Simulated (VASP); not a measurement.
# Electron bands of B₆As, by element

B₆As, trigonal, space group R3̄m (No. 166); a = 6.136 Å and c = 11.899 Å. Calculated in VASP with the r²SCAN functional (6 × 6 × 6 k-points). The size of the dots shows how much of each state lies on each element, as shares of the weight projected on atoms.

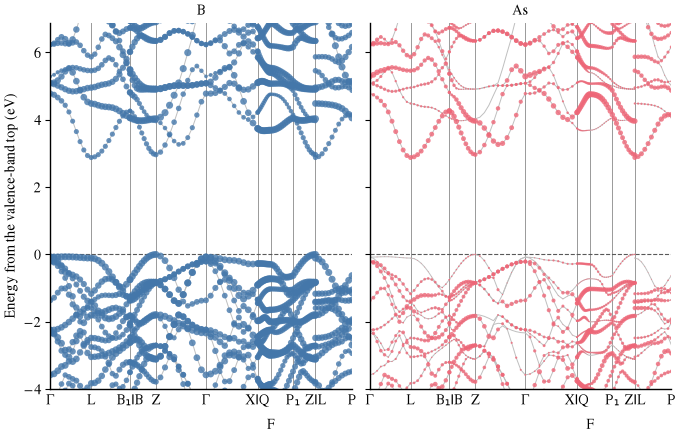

At the valence-band top, at Z, 95 % of the weight lies on B and 5 % on As. At the conduction-band bottom, at L, 52 % of the weight lies on B and 48 % on As. Along this path the valence-band top lies at Z and the conduction-band bottom at L. That makes an indirect gap of 2.88 eV. Vertical transitions start at 2.97 eV, at Z. Spin–orbit coupling isn't included.

Run time: 2.4 min on 8 MPI ranks of AMD EPYC 9R45 (Zen 5), shared host (VASP, SCF and bands, r2SCAN, B6As, 14 atoms, k-mesh 6×6×6, cutoff 420 eV).
